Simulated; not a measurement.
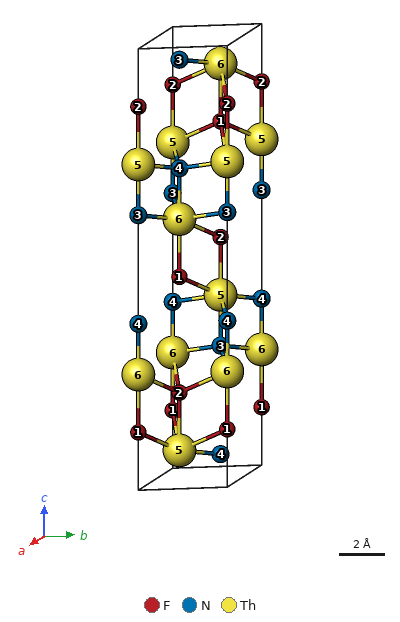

**Figure 1.** The starting structure (ball-and-stick view of the cell 3 times as large as that of the calculation, set on its symmetry axes, seen slightly off an axis; atoms are numbered from 1 in the order of the input).

ThNF: geometry relaxation (part 1 of 2)

The run: geometry relaxation of ThNF (6 atoms in the cell). Method and program: DFT PBE, scalar-relativistic, plane waves, PAW, no spin polarisation.

The structure derives from a Materials Project entry. It belongs to a series of runs on one base structure; here: volume 15.854 Å³/atom. Figures and captions count atoms from 1; the log counts them from 0 in places.

### Input
```yaml
crystal:
  lattice:
    - [2.0052985131, 1.1577596363, 6.8289492916]
    - [-2.0052985131, 1.1577596363, 6.8289492916]
    - [0.0, -2.3155192727, 6.8289492916]
  atoms:
    - { symbol: F, position: [0.1310490506, 0.1310490506, 0.1310490506] }
    - { symbol: F, position: [0.8689509494, 0.8689509494, 0.8689509494] }
    - { symbol: "N", position: [0.6230068837, 0.6230068837, 0.6230068837] }
    - { symbol: "N", position: [0.3769931163, 0.3769931163, 0.3769931163] }
    - { symbol: Th, position: [0.7379818563, 0.7379818563, 0.7379818563] }
    - { symbol: Th, position: [0.2620181437, 0.2620181437, 0.2620181437] }
basis:
  ecutwfc: 420
  ecutrho_ratio: 4
kpoints:
  mp_grid: { grid: [6, 6, 6] }
hamiltonian:
  xc: pbe
scf:
  occupations: { method: gaussian, width: 0.05 }
output:
  forces: true
  stress: true
  eigenvalues: true
relax:
  f_tol: 0.01
  max_steps: 40
  cell: { stress_tol: 0.1, fix: [volume] }
```

Launched with:
```bash
dft run input.yaml --threads 8 --pin off --max-ram 12288MiB --backend cpu --events-out ev --progress --plain --runs-dir out
```

### What the program printed
```
basis.fft_grid_basis auto: the FFT boxes are laid along the combinations [[1, 0, -1], [0, 1, -1], [0, 0, 1]] of the cell's own vectors, 4.011, 4.011 and 7.211 Å long. The dense box has 27×27×50 points. Along the cell's own vectors, as sized, it would have 50×50×50, 3.43 times as many. Of the 12 symmetry operations that the crystal satisfies within crystal.symmetry.tolerance (time reversal apart; of a slab, those that keep its plane) the dense box along the cell's own vectors carries 12, and the one as laid loses 8 of those. basis.fft_grid_basis: typed keeps the cell's own vectors: state it where this run's energies or levels are differenced outside the engine with another run's, or held beside a run that keeps those vectors.
Engine: dft, aarch64-unknown-linux-gnu
Pseudopotentials: kind: paw
Pseudopotential: F, paw, valence charge 7, recommended cutoff 420 eV (normal), F.paw
Pseudopotential: N, paw, valence charge 5, recommended cutoff 420 eV (normal), N.paw
Pseudopotential: Th, paw, valence charge 12, recommended cutoff 420 eV (normal), Th.paw
Functional definition: PBE
  parameter kappa = 0.804
  parameter beta = 0.06672455060314922
  exchange = pbe_x(kappa = kappa, mu = beta*pi^2/3)
  correlation = pbe_c(beta = beta)
Crystal: 6 atoms, lattice volume = 95.127 Å³
Basis set: ecut = 420 eV, 1883 PW (Γ), FFT grids on a1−a3, a2−a3, a3, exchange–correlation on 54×54×100 points (8 copies of the dense FFT grid, shifted against one another)
Bands: 30, of which v1, the nominal top of the filled ones, is band 24 counted from 1 (23 counted from 0)
Symmetry: 12 space group operations
Space group: R-3m (ITA 166), of the structure as read, at distance tolerance 4.6e-5 Å
k-points: 32 of 216
Non-local potential: F, projectors of the file, l = 0: 2, l = 1: 2, l = 2: 1
Non-local potential: N, projectors of the file, l = 0: 2, l = 1: 2, l = 2: 1
Non-local potential: Th, projectors of the file, l = 0: 3, l = 1: 2, l = 2: 2, l = 3: 3
PAW form: soft (Blöchl's): semilocal exchange-correlation on the pseudo side does not see the compensation charge
PAW one-centre angular grid: F, 110 points (default); XC on 64 Gauss nodes
PAW one-centre angular grid: N, 110 points (default); XC on 64 Gauss nodes
PAW one-centre angular grid: Th, 590 points (default); XC on 64 Gauss nodes
Initial density: superposition of atomic densities (neutral atoms: chi_scale 0, normalization atom), corrected by the library's trained network
Initial wavefunctions: pseudopotential atomic-orbital guess
Functional: x = pbe(κ = 0.804, μ = 0.2195149727645171), c = pbe(β = 0.06672455060314922)
SCF iter   1: F=—  HF=-28863.468684 eV  |F-HF|=—  |Δ(HF+E_count)|=         —  Δρ=3.41e-3  dr2=1.10e-2  ethr=1.77e-3  ⟨swp⟩=5.3  Hψ=4298  notcnv=0
preconditioner: auto → Resta (q_TF=auto, 2.434 Å⁻¹)  ε∞=4.6  [insulator: Δε(μ)=2.279 eV  Ē_g=13.239 eV  σ=0.050 eV  W_gap=1.00  n_scr=28 (ndim 8)  ℏωp=25.3 eV  f_vac=0.036  D(μ)=0.00/eV (n_scr^D=0)  ε∞_Penn≈4.6]
SCF iter   2: F=—  HF=-28863.471055 eV  |F-HF|=—  |Δ(HF+E_count)|=   2.37e-3  Δρ=1.86e-3  dr2=2.94e-3  ethr=2.29e-5  ⟨swp⟩=2.2  Hψ=2051  notcnv=0  defer=14
SCF iter   3: F=—  HF=-28863.472560 eV  |F-HF|=—  |Δ(HF+E_count)|=   1.50e-3  Δρ=6.01e-4  dr2=3.61e-4  ethr=6.12e-6  ⟨swp⟩=2.0  Hψ=1592  notcnv=0  defer=14
SCF iter   4: F=—  HF=-28863.472573 eV  |F-HF|=—  |Δ(HF+E_count)|=   1.34e-5  Δρ=2.23e-4  dr2=6.30e-5  ethr=7.51e-7  ⟨swp⟩=2.0  Hψ=1358  notcnv=0  defer=14
SCF iter   5: F=—  HF=-28863.472633 eV  |F-HF|=—  |Δ(HF+E_count)|=   5.98e-5  Δρ=6.61e-5  dr2=5.23e-6  ethr=1.31e-7  ⟨swp⟩=2.0  Hψ=1328  notcnv=0  defer=16
SCF iter   6: F=—  HF=-28863.472638 eV  |F-HF|=—  |Δ(HF+E_count)|=   5.39e-6  Δρ=5.94e-5  dr2=2.36e-6  ethr=1.09e-8  ⟨swp⟩=2.0  Hψ=1602  notcnv=0  defer=18
SCF iter   7: F=-28863.472638 eV  HF=-28863.472638 eV  |F-HF|=1.41e-7  |Δ(HF+E_count)|=   1.14e-7  Δρ=1.02e-5  dr2=8.60e-8  ethr=2.08e-10  ⟨swp⟩=12.3  Hψ=5657  notcnv=0
SCF 1 converged in 7 iterations: F = -28863.472638 eV  dr2 = 8.60e-8
  greatest PAW one-centre occupation: 0.979 electrons in one spin orbital (limit 2), on the Th atom at site 5 (counted from 0), in its partial waves of l = 0
relax step   1: F+E_penalty+E_count = -28863.47263813 eV  Δ(F+E_penalty+E_count) = +0.000e0 eV  max|allowed force component| = 4.464e-2 eV/Å  Δτ_max = 0.0000 Å  P = +0.440 GPa  Ω = 95.127 Å³  fix = [volume]  reactions: volume +0.440 GPa  (7 SCF iters, dr2 threshold 1.00e-7 eV, accepted)
Initial density: handed on by an earlier stage of this run
Initial wavefunctions: those handed on with the density
iter 1 solved again at ethr=1.89e-6 eV; its pass at ethr=3.10e-3 eV (dr2=9.07e-4 eV) is discarded
SCF iter   1: F=—  HF=-28863.471901 eV  |F-HF|=—  |Δ(HF+E_count)|=         —  Δρ=9.02e-4  dr2=8.94e-4  ethr=1.89e-6  ⟨swp⟩=2.6  Hψ=5504  notcnv=0
preconditioner: auto → Resta (q_TF=auto, 2.434 Å⁻¹)  ε∞=4.6  [insulator: Δε(μ)=2.275 eV  Ē_g=13.239 eV  σ=0.050 eV  W_gap=1.00  n_scr=28 (ndim 8)  ℏωp=25.3 eV  f_vac=0.034  D(μ)=0.00/eV (n_scr^D=0)  ε∞_Penn≈4.6]
SCF iter   2: F=—  HF=-28863.471751 eV  |F-HF|=—  |Δ(HF+E_count)|=   1.50e-4  Δρ=3.81e-4  dr2=1.07e-4  ethr=1.86e-6  ⟨swp⟩=2.0  Hψ=1408  notcnv=0
SCF iter   3: F=—  HF=-28863.471762 eV  |F-HF|=—  |Δ(HF+E_count)|=   1.12e-5  Δρ=1.81e-4  dr2=2.39e-5  ethr=2.24e-7  ⟨swp⟩=2.0  Hψ=1437  notcnv=0
SCF iter   4: F=—  HF=-28863.471762 eV  |F-HF|=—  |Δ(HF+E_count)|=   3.49e-7  Δρ=3.44e-5  dr2=1.43e-6  ethr=4.97e-8  ⟨swp⟩=2.0  Hψ=1526  notcnv=0
SCF iter   5: F=-28863.471763 eV  HF=-28863.471763 eV  |F-HF|=7.19e-8  |Δ(HF+E_count)|=   8.96e-7  Δρ=7.33e-6  dr2=7.96e-8  ethr=2.59e-10  ⟨swp⟩=7.5  Hψ=5487  notcnv=0
SCF 2 converged in 5 iterations: F = -28863.471763 eV  dr2 = 7.96e-8
relax step   2: F+E_penalty+E_count = -28863.47176336 eV  Δ(F+E_penalty+E_count) = +8.748e-4 eV  max|allowed force component| = 1.611e-1 eV/Å  Δτ_max = 0.0067 Å  P = +0.195 GPa  Ω = 95.127 Å³  energy of the carried Pulay correction = +4.376e-16 eV  fix = [volume]  (5 SCF iters, dr2 threshold 1.25e-7 eV, rejected (line search))
iter 1 solved again at ethr=1.04e-6 eV; its pass at ethr=3.10e-3 eV (dr2=4.98e-4 eV) is discarded
SCF iter   1: F=—  HF=-28863.472784 eV  |F-HF|=—  |Δ(HF+E_count)|=         —  Δρ=6.67e-4  dr2=4.90e-4  ethr=1.04e-6  ⟨swp⟩=2.5  Hψ=5405  notcnv=0
preconditioner: auto → Resta (q_TF=auto, 2.434 Å⁻¹)  ε∞=4.6  [insulator: Δε(μ)=2.272 eV  Ē_g=13.236 eV  σ=0.050 eV  W_gap=1.00  n_scr=28 (ndim 8)  ℏωp=25.3 eV  f_vac=0.035  D(μ)=0.00/eV (n_scr^D=0)  ε∞_Penn≈4.6]
SCF iter   2: F=—  HF=-28863.472702 eV  |F-HF|=—  |Δ(HF+E_count)|=   8.20e-5  Δρ=2.83e-4  dr2=5.72e-5  ethr=1.02e-6  ⟨swp⟩=2.0  Hψ=1408  notcnv=0
SCF iter   3: F=—  HF=-28863.472726 eV  |F-HF|=—  |Δ(HF+E_count)|=   2.37e-5  Δρ=1.36e-4  dr2=1.31e-5  ethr=1.19e-7  ⟨swp⟩=2.0  Hψ=1420  notcnv=0
SCF iter   4: F=—  HF=-28863.472727 eV  |F-HF|=—  |Δ(HF+E_count)|=   1.01e-6  Δρ=2.36e-5  dr2=6.93e-7  ethr=2.73e-8  ⟨swp⟩=2.0  Hψ=1531  notcnv=0
SCF iter   5: F=—  HF=-28863.472727 eV  |F-HF|=—  |Δ(HF+E_count)|=   5.64e-8  Δρ=1.01e-5  dr2=8.31e-8  ethr=1.44e-9  ⟨swp⟩=2.0  Hψ=1496  notcnv=0
SCF iter   6: F=—  HF=-28863.472727 eV  |F-HF|=—  |Δ(HF+E_count)|=   2.73e-8  Δρ=6.40e-6  dr2=2.87e-8  ethr=1.73e-10  ⟨swp⟩=2.0  Hψ=1628  notcnv=0
SCF iter   7: F=—  HF=-28863.472727 eV  |F-HF|=—  |Δ(HF+E_count)|=   6.96e-9  Δρ=1.53e-6  dr2=2.96e-9  ethr=5.98e-11  ⟨swp⟩=2.0  Hψ=1296  notcnv=0
SCF iter   8: F=-28863.472727 eV  HF=-28863.472727 eV  |F-HF|=1.46e-10  |Δ(HF+E_count)|=   2.33e-9  Δρ=3.30e-7  dr2=1.27e-10  ethr=1.00e-12  ⟨swp⟩=5.6  Hψ=4879  notcnv=0
SCF 3 converged in 8 iterations: F = -28863.472727 eV  dr2 = 1.27e-10
relax step   3: F+E_penalty+E_count = -28863.47272723 eV  Δ(F+E_penalty+E_count) = -8.910e-5 eV  max|allowed force component| = 8.268e-3 eV/Å  Δτ_max = 0.0017 Å  P = +0.372 GPa  Ω = 95.127 Å³  energy of the carried Pulay correction = +3.501e-16 eV  fix = [volume]  reactions: volume +0.372 GPa  (8 SCF iters, accepted)
Initial wavefunctions: pseudopotential atomic-orbital guess (no wavefunctions were taken with the density)
iter 1 solved again at ethr=4.88e-9 eV; its pass at ethr=3.10e-3 eV (dr2=2.34e-6 eV) is discarded
SCF iter   1: F=—  HF=-28863.472668 eV  |F-HF|=—  |Δ(HF+E_count)|=         —  Δρ=4.44e-6  dr2=5.51e-9  ethr=4.88e-9  ⟨swp⟩=5.8  Hψ=8213  notcnv=0
preconditioner: auto → Resta (q_TF=auto, 2.434 Å⁻¹)  ε∞=4.6  [insulator: Δε(μ)=2.270 eV  Ē_g=13.233 eV  σ=0.050 eV  W_gap=1.00  n_scr=28 (ndim 8)  ℏωp=25.3 eV  f_vac=0.035  D(μ)=0.00/eV (n_scr^D=0)  ε∞_Penn≈4.6]
SCF iter   2: F=—  HF=-28863.472702 eV  |F-HF|=—  |Δ(HF+E_count)|=   3.40e-5  Δρ=2.03e-6  dr2=1.60e-9  ethr=1.15e-11  ⟨swp⟩=3.3  Hψ=2351  notcnv=0
SCF iter   3: F=—  HF=-28863.472702 eV  |F-HF|=—  |Δ(HF+E_count)|=   1.12e-9  Δρ=1.26e-6  dr2=4.01e-10  ethr=3.34e-12  ⟨swp⟩=2.0  Hψ=1322  notcnv=0
SCF iter   4: F=-28863.472702 eV  HF=-28863.472702 eV  |F-HF|=1.09e-10  |Δ(HF+E_count)|=   1.17e-9  Δρ=4.88e-7  dr2=1.17e-10  ethr=1.00e-12  ⟨swp⟩=9.3  Hψ=4251  notcnv=0
SCF 4 converged in 4 iterations: F = -28863.472702 eV  dr2 = 1.17e-10
relax step   4: F+E_penalty+E_count = -28863.47270179 eV  Δ(F+E_penalty+E_count) = +2.544e-5 eV  max|allowed force component| = 8.274e-3 eV/Å  Δτ_max = 0.0000 Å  P = +0.372 GPa  Ω = 95.127 Å³  fix = [volume]  reactions: volume +0.372 GPa  stress off target by 6.28e-3 GPa on what of the cell is left free  SCF on the basis re-selected at this cell (its energy is not comparable with the rows above)  (4 SCF iters)
```

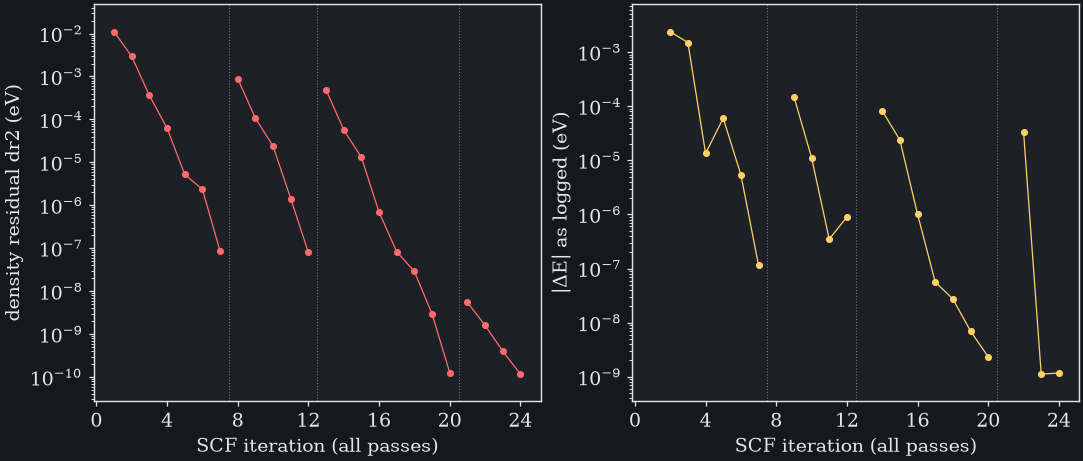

**Figure 2.** Convergence of the self-consistent field: density residual dr2 and size of the energy change against the SCF iteration. The dotted lines part the SCF passes of the relaxation: geometry steps, rejected trials and re-solves on a re-selected basis. The passes take 7, 5, 8 and 4 iterations.

The PBE fixed-volume relaxation behind this (6 atoms in its input) needed 4.4 s on 8 threads of Arm Neoverse V1, with a peak memory of 0.56 GiB. The host was shared, so the time is rough. The program was a development build.
